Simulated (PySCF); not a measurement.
Single-point calculation, with input and output: C₂H₄OSi

C₂H₄OSi, computed with RPA (PBE)/6-311+G**, RKS (PySCF 2.14.0).

The geometry comes from this level: PBE0-D4/def2-TZVP.

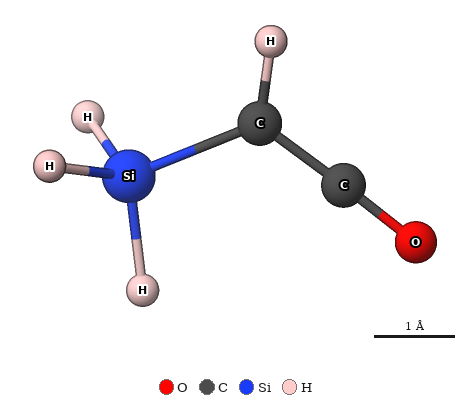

**Figure 1.** The structure as given in the input (ball-and-stick view, seen at a tilt).

Input (input.py):
```python
from pyscf import gto, dft
from pyscf.gw.rpa import RPA

mol = gto.M(
    atom='''
O      2.710623    -2.428109     3.679675
C      2.242916    -1.218306     1.923363
C      1.638204     0.136249    -0.051590
Si    -1.710013     0.526478    -0.959792
H      3.172283     0.996453    -1.101899
H     -2.439825     3.238424    -0.924643
H     -2.159768    -0.463739    -3.549095
H     -3.280376    -0.895730     0.878723
''',
    verbose=4,
    max_memory=1860,
    charge=0,
    basis='6-311+g**',
    unit='bohr',
)

mf = dft.RKS(mol, xc='pbe')
mf.grids.level = 4
mf.conv_tol = 1e-10
mf.kernel()
if not mf.converged:
    mf = mf.newton().run(mf.mo_coeff, mf.mo_occ)

rpa = RPA(mf, frozen=8)
rpa.kernel()
e_exx = mf.to_hf().energy_tot(mf.make_rdm1())
e_tot = e_exx + rpa.e_corr
print('E(%s) = %.9f' % ('PBE', e_tot))
```

Run on 1 thread of Arm Neoverse V1, 24 GiB of memory available, shared host.

Launch command:
```bash
OMP_NUM_THREADS=1 python input.py
```

Output:
```
PySCF version 2.14.0

[INPUT] num. atoms = 8
[INPUT] num. electrons = 38
[INPUT] charge = 0
[INPUT] spin (= nelec alpha-beta = 2S) = 0
[INPUT] symmetry False subgroup None
[INPUT] Mole.unit = bohr
[INPUT] Symbol           X                Y                Z      unit          X                Y                Z       unit  Magmom
[INPUT]  1 O      1.434399918996  -1.284899948430   1.947200153592 AA    2.710623000000  -2.428109000000   3.679675000000 Bohr   0.0
[INPUT]  2 C      1.186900033208  -0.644699771127   1.017799867927 AA    2.242916000000  -1.218306000000   1.923363000000 Bohr   0.0
[INPUT]  3 C      0.866900223638   0.072099865811  -0.027300252311 AA    1.638204000000   0.136249000000  -0.051590000000 Bohr   0.0
[INPUT]  4 Si    -0.904899909977   0.278600159651  -0.507900053623 AA   -1.710013000000   0.526478000000  -0.959792000000 Bohr   0.0
[INPUT]  5 H      1.678699870189   0.527300219353  -0.583099839536 AA    3.172283000000   0.996453000000  -1.101899000000 Bohr   0.0
[INPUT]  6 H     -1.291099788633   1.713700180096  -0.489300003837 AA   -2.439825000000   3.238424000000  -0.924643000000 Bohr   0.0
[INPUT]  7 H     -1.142900006474  -0.245400110615  -1.878100193390 AA   -2.159768000000  -0.463739000000  -3.549095000000 Bohr   0.0
[INPUT]  8 H     -1.735900222449  -0.473999903137   0.465000186311 AA   -3.280376000000  -0.895730000000   0.878723000000 Bohr   0.0

nuclear repulsion = 136.976994158178
number of shells = 60
number of NR pGTOs = 186
number of NR cGTOs = 120
basis = 6-311+g**
ecp = {}

******** <class 'pyscf.dft.rks.RKS'> ********
method = RKS
initial guess = minao
damping factor = 0
level_shift factor = 0
DIIS = <class 'pyscf.scf.diis.CDIIS'>
diis_start_cycle = 1
diis_space = 8
diis_damp = 0
SCF conv_tol = 1e-10
SCF conv_tol_grad = None
SCF max_cycles = 50
direct_scf = True
direct_scf_tol = 1e-13
XC library pyscf.dft.libxc version 7.0.0
    S. Lehtola, C. Steigemann, M. J.T. Oliveira, and M. A.L. Marques.,  SoftwareX 7, 1–5 (2018)
XC functionals = pbe
    J. P. Perdew, K. Burke, and M. Ernzerhof.,  Phys. Rev. Lett. 77, 3865 (1996)
    J. P. Perdew, K. Burke, and M. Ernzerhof.,  Phys. Rev. Lett. 78, 1396 (1997)
    J. P. Perdew, K. Burke, and M. Ernzerhof.,  Phys. Rev. Lett. 77, 3865 (1996)
    J. P. Perdew, K. Burke, and M. Ernzerhof.,  Phys. Rev. Lett. 78, 1396 (1997)
radial grids:
    Treutler-Ahlrichs [JCP 102, 346 (1995); DOI:10.1063/1.469408] (M4) radial grids

becke partition: Becke, JCP 88, 2547 (1988); DOI:10.1063/1.454033
pruning grids: <function nwchem_prune>
grids dens level: 4
symmetrized grids: False
atomic radii adjust function: <function treutler_atomic_radii_adjust>
small_rho_cutoff = 0
Set gradient conv threshold to 1e-05
Initial guess from minao.
tot grids = 177232
init E= -443.361428951912
  HOMO = -0.286017585295951  LUMO = -0.106985231633709  gap/eV = 4.87172
cycle= 1 E= -442.918964765711  delta_E= 0.442  |g|= 0.755  |ddm|= 2.53
  HOMO = -0.137671076718647  LUMO = -0.0272659698876491  gap/eV = 3.00428
cycle= 2 E= -442.384870720519  delta_E= 0.534  |g|= 1.82  |ddm|= 1.84
  HOMO = -0.197250986360444  LUMO = -0.0685470216351173  gap/eV = 3.50221
cycle= 3 E= -442.976652872708  delta_E= -0.592  |g|= 0.449  |ddm|= 1.39
  HOMO = -0.225096978092623  LUMO = -0.0703556258186991  gap/eV = 4.21073
cycle= 4 E= -443.021763632841  delta_E= -0.0451  |g|= 0.141  |ddm|= 0.376
  HOMO = -0.227004809205923  LUMO = -0.0817193288461368  gap/eV = 3.95342
cycle= 5 E= -443.026228080235  delta_E= -0.00446  |g|= 0.0438  |ddm|= 0.132
  HOMO = -0.222190579952624  LUMO = -0.0754437955647383  gap/eV = 3.99318
cycle= 6 E= -443.026722667749  delta_E= -0.000495  |g|= 0.0116  |ddm|= 0.0535
  HOMO = -0.222796625491526  LUMO = -0.0764893294145167  gap/eV = 3.98122
cycle= 7 E= -443.026769517612  delta_E= -4.68e-05  |g|= 0.00136  |ddm|= 0.018
  HOMO = -0.222733634413146  LUMO = -0.0764357663300571  gap/eV = 3.98097
cycle= 8 E= -443.026770056769  delta_E= -5.39e-07  |g|= 0.000269  |ddm|= 0.00245
  HOMO = -0.222721398198843  LUMO = -0.0764224041123197  gap/eV = 3.98100
cycle= 9 E= -443.026770074202  delta_E= -1.74e-08  |g|= 8.53e-05  |ddm|= 0.000361
  HOMO = -0.222727771122862  LUMO = -0.0764273542220529  gap/eV = 3.98104
cycle= 10 E= -443.026770076144  delta_E= -1.94e-09  |g|= 8.34e-06  |ddm|= 0.00011
  HOMO = -0.222727370634843  LUMO = -0.0764265881142159  gap/eV = 3.98105
cycle= 11 E= -443.026770076166  delta_E= -2.22e-11  |g|= 3.9e-06  |ddm|= 1.81e-05
  HOMO = -0.222727123286049  LUMO = -0.0764268383617146  gap/eV = 3.98103
```

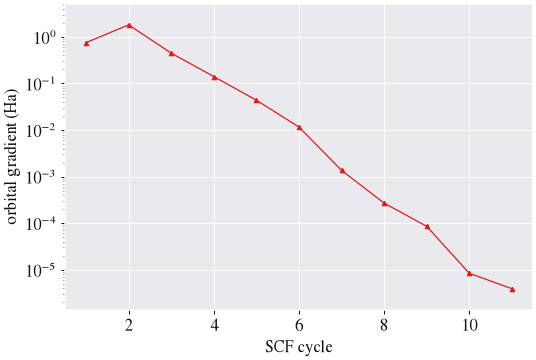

**Figure 2.** Convergence of the self-consistent field: orbital gradient against the SCF cycle. The residual comes down, with one marked jump up, by a factor of about 2.5, at step 2.

```
Extra cycle  E= -443.026770076161  delta_E= 5.46e-12  |g|= 6.35e-06  |ddm|= 1.15e-05
converged SCF energy = -443.026770076161
Default auxbasis heavyaug-cc-pvtz-ri is used for C 6-311+g**
Default auxbasis heavyaug-cc-pvtz-ri is used for H 6-311+g**
Default auxbasis heavyaug-cc-pvtz-ri is used for O 6-311+g**
Default auxbasis heavyaug-cc-pvtz-ri is used for Si 6-311+g**

******** <class 'pyscf.gw.rpa.RPA'> ********
method = RPA
nocc = 11  nmo = 112
frozen orbitals = 8
mem_avail = 1479.18  mem_blk = 0.12  auxlen = 585

******** <class 'pyscf.df.df.DF'> ********
auxbasis = auxmol.basis = {'C': 'heavyaug-cc-pvtz-ri', 'H': 'heavyaug-cc-pvtz-ri', 'O': 'heavyaug-cc-pvtz-ri', 'Si': 'heavyaug-cc-pvtz-ri'}
Lowest orbital energy difference:  1.4630e-01
E(RPA) = -442.753580727367  E_corr = -0.922908307018728  E_hf = -441.830672420348
E(PBE) = -442.756401028
```

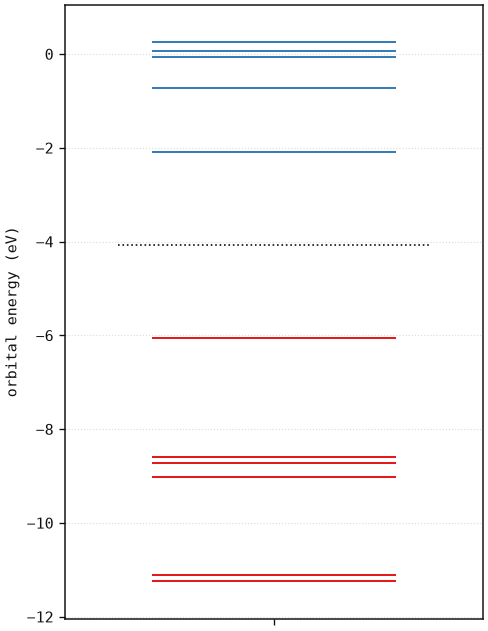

**Figure 3.** Orbital energies near the frontier (SCF reference); the dotted line parts filled from empty levels, and levels within 0.02 eV of each other stand side by side. Highest filled −6.06 eV, lowest empty −2.08 eV, 3.98 eV apart.

Key numbers:

```csv
quantity,value
outcome,converged
total energy,−442.756401 hartree
SCF energy,−443.026770 hartree
correlation energy,−0.922908 hartree
basis functions,120
HOMO of the SCF reference,−6.06 eV
LUMO of the SCF reference,−2.08 eV
wall time,24 s
peak memory,0.65 GiB
```
